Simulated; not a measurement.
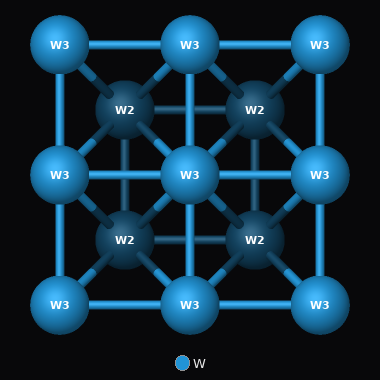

The system is F on a W(100) slab cut from the Fm-3m phase, its upper half relaxed before the scan (3 atoms of substrate and one adsorbate in a 1 × 1 cell); the picture shows it without the atoms that are moved over the map. F is moved over the surface cell; relaxed at each place: the height of the adsorbate's atoms; substrate rigid; the origin of the map has the adsorbate above W3. Places are given modulo a cell vector. The map is drawn in real space over the plane of the surface. The grid has 6 × 6 points; 10 points were computed and 26 follow by symmetry. Energies: eV, counted from the lowest grid point. With one adsorbate in each 1 × 1 cell, its nearest image is 2.8 Å away, so neighbouring adsorbates interact. The runs have no spin polarisation; a magnetic state may lie lower. Method: DFT LDA, scalar-relativistic, plane waves, PAW. Settings: cutoff 420 eV, k-mesh 9×9×1, gaussian smearing 0.1 eV, no spin polarisation.

Range: position of F4 along the first surface vector from 0.000 to 0.833; position of F4 along the second surface vector from 0.000 to 0.833.

### What landscape does the calculation give?

The lowest grid point is at a bridge site between two W atoms, (0/6, 3/6) of the cell vectors; the map holds 2 wells of about this depth. A higher local minimum lies near the top site over a surface W atom, (0/6, 0/6) of the cell vectors (0.46 eV above the lowest at that grid point). The highest grid point, a fourfold hollow over a second-layer W atom, (3/6, 3/6) of the cell vectors, lies 0.85 eV above the lowest. On the interpolated surface the easiest way out of the lowest well to the well at the top site over a surface W atom, (0/6, 0/6) of the cell vectors passes a barrier of about 0.5 eV. At the lowest point the adsorbate has 2 W at 2.06 Å as nearest neighbours, at the highest 4 W at 2.41 Å. Its relaxed height above the top atom is 1.50 Å at the lowest and 1.37 Å at the highest point.

```
second ↓, first →   0/6   1/6   2/6   3/6   4/6   5/6
              5/6  0.50  0.56  0.47  0.19  0.47  0.56
              4/6  0.34  0.47  0.63  0.60  0.63  0.47
              3/6  0.00  0.19  0.60  0.85  0.60  0.19
              2/6  0.34  0.47  0.63  0.60  0.63  0.47
              1/6  0.50  0.56  0.47  0.19  0.47  0.56
              0/6  0.46  0.50  0.34  0.00  0.34  0.50
```

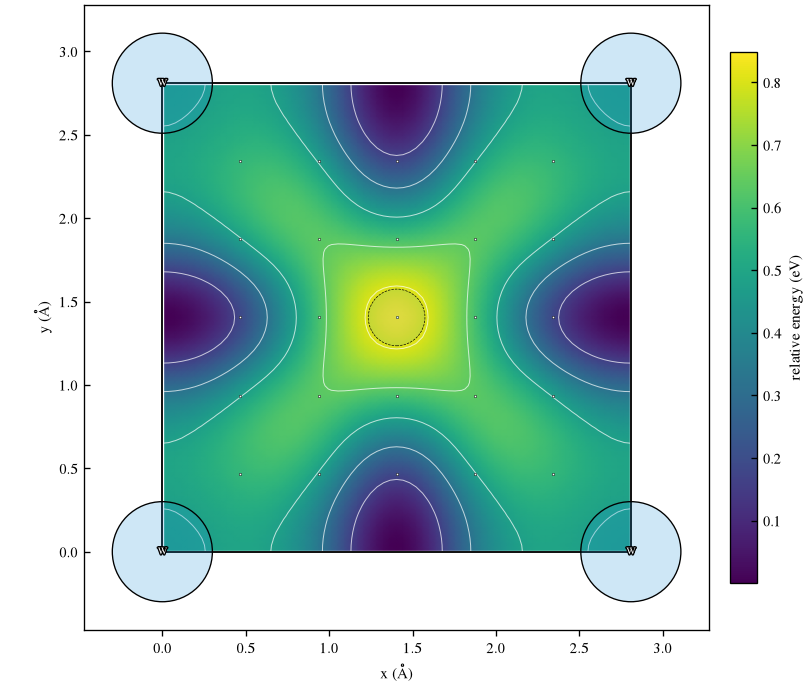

The picture shows a smooth colour map with a few white contour lines, dots at the grid points, labelled circles for the atoms of the top layer and small ones for the second layer, the outline of one cell of the plane. Between grid points the surface is interpolated.

Time for the 10 points that were run: 6.1 min on 1 thread of Intel(R) Xeon(R) Platinum 8259CL CPU @ 2.50GHz (Skylake/Cascade Lake) (shared host).
